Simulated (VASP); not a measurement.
**MgO (Periclase): NMR shieldings**

Wanted: the shieldings and field gradients at the nuclei of MgO (Periclase). The cell is of the rock-salt type, one of the forms listed for this formula. The start is a cell from a database of measured crystal structures.

Program: VASP 6.6.1. Level of theory: PBE; plane waves and PAW (Mg, O), in the first sound run; inputs show where later runs differ. Results are calculated unless marked as measured.

The database entry behind the starting cell differs from later determinations by our own check (about 0.1 % long), so it need not match the best structure at ambient conditions.

**1. The starting structure**

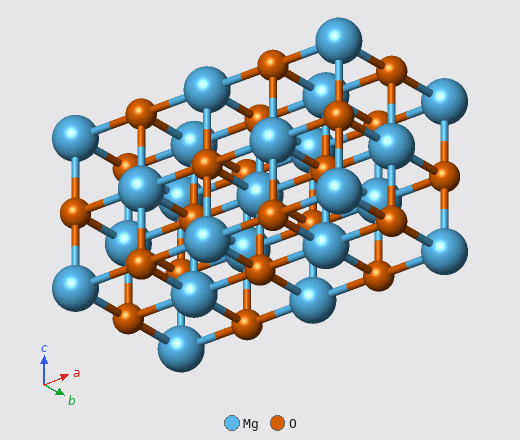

The cell as given, from a free direction (magnesium blue, oxygen orange). 2×1×1 cells are drawn. This picture shows the conventional cell, with its axes. Some periodic images of atoms are drawn too.

As a file:

```cif
data_structure
_symmetry_space_group_name_H-M 'P 1'
_symmetry_Int_Tables_number 1
_cell_length_a 2.9819
_cell_length_b 2.9819
_cell_length_c 2.9819
_cell_angle_alpha 60.000
_cell_angle_beta 60.000
_cell_angle_gamma 60.000
_cell_volume 18.75
loop_
_atom_site_label
_atom_site_type_symbol
_atom_site_fract_x
_atom_site_fract_y
_atom_site_fract_z
_atom_site_occupancy
Mg1 Mg 0.00000 0.00000 0.00000 1
O2 O 0.50000 0.50000 0.50000 1
```

**2. Ground state**

A ground-state run shows first whether the cell has a gap, which the response steps need; its size sets how fine their mesh has to be.

INCAR

```
SYSTEM = MgO
PREC = Accurate
ENCUT = 520
EDIFF = 1E-07
NELM = 100
ISMEAR = 0
SIGMA = 0.01
LREAL = .FALSE.
ALGO = Normal
GGA = PE
NBANDS = 10
LORBIT = 11
LWAVE = .FALSE.
LCHARG = .FALSE.
KPAR = 2
```

POSCAR

```
MgO
1.0
    0.0000000000      2.1085000000      2.1085000000
    2.1085000000      0.0000000000      2.1085000000
    2.1085000000      2.1085000000      0.0000000000
Mg O
1 1
Direct
    0.0000000000      0.0000000000      0.0000000000
    0.5000000000      0.5000000000      0.5000000000
```

KPOINTS

```
Automatic mesh
0
Gamma
8 8 8
0 0 0
```

The projector-augmented-wave data sets are Mg and O (PBE family, release 64).

Started as:

```console
$ mpirun -np 2 vasp_std
```

What it wrote:

```text
[banner, memory and clock lines left out]
running    2 mpi-ranks, on    1 nodes
 distrk:  each k-point on    1 cores,    2 groups
 distr:  one band on    1 cores,    1 groups

 POSCAR found type information on POSCAR MgO
 POSCAR found :  2 types and       2 ions
 LDA part: xc-table for (Slater+PW92), standard interpolation
 POSCAR, INCAR and KPOINTS ok, starting setup
 FFT: planning ... GRIDC
 FFT: planning ... GRID_SOFT
 FFT: planning ... GRID
 WAVECAR not read
 entering main loop
       N       E                     dE             d eps       ncg     rms          rms(c)
DAV:   1     0.120462264606E+02    0.12046E+02   -0.47105E+03   668   0.706E+02
DAV:   2    -0.129402519098E+02   -0.24986E+02   -0.24437E+02   652   0.138E+02
DAV:   3    -0.134657953610E+02   -0.52554E+00   -0.52522E+00   698   0.178E+01
DAV:   4    -0.134668868890E+02   -0.10915E-02   -0.10915E-02   636   0.929E-01
DAV:   5    -0.134668904438E+02   -0.35547E-05   -0.35547E-05   670   0.526E-02    0.722E+00
DAV:   6    -0.119254617094E+02    0.15414E+01   -0.90854E+00   586   0.179E+01    0.224E+00
DAV:   7    -0.119126699585E+02    0.12792E-01   -0.49418E-02   614   0.218E+00    0.133E+00
DAV:   8    -0.119073398221E+02    0.53301E-02   -0.26531E-02   590   0.201E+00    0.207E-01
DAV:   9    -0.119070996832E+02    0.24014E-03   -0.35024E-04   654   0.144E-01    0.124E-01
DAV:  10    -0.119071239394E+02   -0.24256E-04   -0.40247E-04   626   0.163E-01    0.759E-03
DAV:  11    -0.119071254398E+02   -0.15004E-05   -0.16883E-06   628   0.118E-02    0.528E-03
DAV:  12    -0.119071253555E+02    0.84251E-07   -0.65556E-07   646   0.695E-03
   1 F= -.11907125E+02 E0= -.11907125E+02  d E =-.208129E-17
```

It took 2.8 s on 2 MPI ranks of AMD EPYC 9R14 (Zen 4), shared host; peak memory 0.21 GiB; 4.4 s of CPU time.

Lines that name or quote the potential files are left out of all logs, and their timing lines are given in words.

OUTCAR, selected parts (step 2):

```text
ion  position               nearest neighbor table
   1  0.000  0.000  0.000-   2 2.11   2 2.11   2 2.11   2 2.11   2 2.11   2 2.11
   2  0.500  0.500  0.500-   1 2.11   1 2.11   1 2.11   1 2.11   1 2.11   1 2.11

  LATTYP: Found a face centered cubic cell.
 ALAT       =     4.2170000000

 Subroutine GETGRP returns: Found 48 space group operations
 (whereof 48 operations were pure point group operations)

The static configuration has the point symmetry O_h .

 Found     29 irreducible k-points:

   k-points           NKPTS =     29   k-points in BZ     NKDIM =     29   number of bands    NBANDS=     10

   dimension x,y,z NGX =    24 NGY =   24 NGZ =   24
   dimension x,y,z NGXF=    48 NGYF=   48 NGZF=   48

   ENCUT  =  520.0 eV  38.22 Ry    6.18 a.u.   5.54  5.54  5.54*2*pi/ulx,y,z

   NELECT =       8.0000    total number of electrons

 k-points in reciprocal lattice and weights: Automatic mesh
   0.00000000  0.00000000  0.00000000       0.002
   0.12500000  0.00000000  0.00000000       0.016
   0.25000000  0.00000000  0.00000000       0.016
   0.37500000  0.00000000  0.00000000       0.016
   0.50000000  0.00000000  0.00000000       0.008
   0.12500000  0.12500000  0.00000000       0.012
   0.25000000  0.12500000  0.00000000       0.047
   0.37500000  0.12500000  0.00000000       0.047
   0.50000000  0.12500000  0.00000000       0.047
[...]
-0.37500000  0.50000000  0.12500000       0.023
  -0.25000000  0.50000000  0.25000000       0.012

 average (electrostatic) potential at core
       1 -35.0569       2 -69.5881

 E-fermi :   3.2158

 k-point     1 :       0.0000    0.0000    0.0000
  band No.  band energies     occupation
      1     -14.0848      2.00000
      2       3.1607      2.00000
      3       3.1607      2.00000
      4       3.1607      2.00000
      5       7.8529      0.00000
      6      18.9406      0.00000
      7      18.9406      0.00000
      8      18.9406      0.00000
      9      22.8479      0.00000
    ...

 k-point     2 :       0.1250    0.0000    0.0000
  band No.  band energies     occupation
      1     -13.9225      2.00000
      2       2.2077      2.00000
      3       3.0583      2.00000
      4       3.0583      2.00000
      5       8.7678      0.00000
      6      17.2626      0.00000
      7      19.2973      0.00000
      8      19.2973      0.00000
      9      23.6446      0.00000
    ...

 k-point     3 :       0.2500    0.0000    0.0000
  band No.  band energies     occupation
      1     -13.5010      2.00000
      2       0.5086      2.00000
      3       2.8222      2.00000
      4       2.8222      2.00000
      5      10.2165      0.00000
      6      15.7137      0.00000
      7      19.7844      0.00000
      8      19.7844      0.00000
      9      23.2555      0.00000
    ...

  Total        0.3936316      0.3936316      0.3936316     -0.0000000     -0.0000000     -0.0000000
  in kB       33.6395166     33.6395166     33.6395166     -0.0000000     -0.0000000     -0.0000000
  external PRESSURE =      33.6395166 kB  Pullay stress =       0.0000000 kB

  energy-cutoff  :      520.00
  volume of cell :       18.75
      direct lattice vectors                 reciprocal lattice vectors
     0.000000000  2.108500000  2.108500000    -0.237135404  0.237135404  0.237135404
     2.108500000  0.000000000  2.108500000     0.237135404 -0.237135404  0.237135404
     2.108500000  2.108500000  0.000000000     0.237135404  0.237135404 -0.237135404

 POSITION                                       TOTAL-FORCE (eV/Angst)
 -----------------------------------------------------------------------------------
      0.00000      0.00000      0.00000        -0.000000     -0.000000      0.000000
      2.10850      2.10850      2.10850         0.000000      0.000000     -0.000000
 -----------------------------------------------------------------------------------
    total drift:                               -0.000000     -0.000000      0.000000

  FREE ENERGIE OF THE ION-ELECTRON SYSTEM (eV)
  ---------------------------------------------------
  free  energy   TOTEN  =       -11.9071253555 eV

  energy  without entropy=      -11.9071253555  energy(sigma->0) =      -11.90712536

 total charge
# of ion       s       p       d       tot
------------------------------------------
    1        0.148   0.178   0.079   0.405
    2        1.542   3.559   0.000   5.101
--------------------------------------------------
tot          1.690   3.737   0.079   5.505

[... 3 further parts left out ...]
```

The gap is read on the k-mesh alone, so it is an upper bound where the band edges lie off the mesh.

Numbers from this step:

```
free energy (TOTEN)            : -11.91 eV
Fermi energy                   : 3.216 eV
pressure                       : 3.364 GPa
gap on the k-mesh              : 4.692 eV
least direct gap on the k-mesh : 4.692 eV
```

The cell has a gap of 4.69 eV on this mesh and a pressure of +3.4 GPa, which holds the misfit of the given cell and coordinates with this functional, and any error of cutoff, mesh and data sets.

[end of part 1 of 3]

[Lines on the potential files, build, host, timing and source positions are cut from VASP's logs without a mark.]

[Logs are printed without paths, hosts, clocks, repeated set-up lines and the standing remarks that a program may print on its own settings, such as how far it seeks lower states.]

[Hosts, paths, dates, database ids (printed as entryN), source tags and the programs' standing remarks are cut or masked in the printed files.]
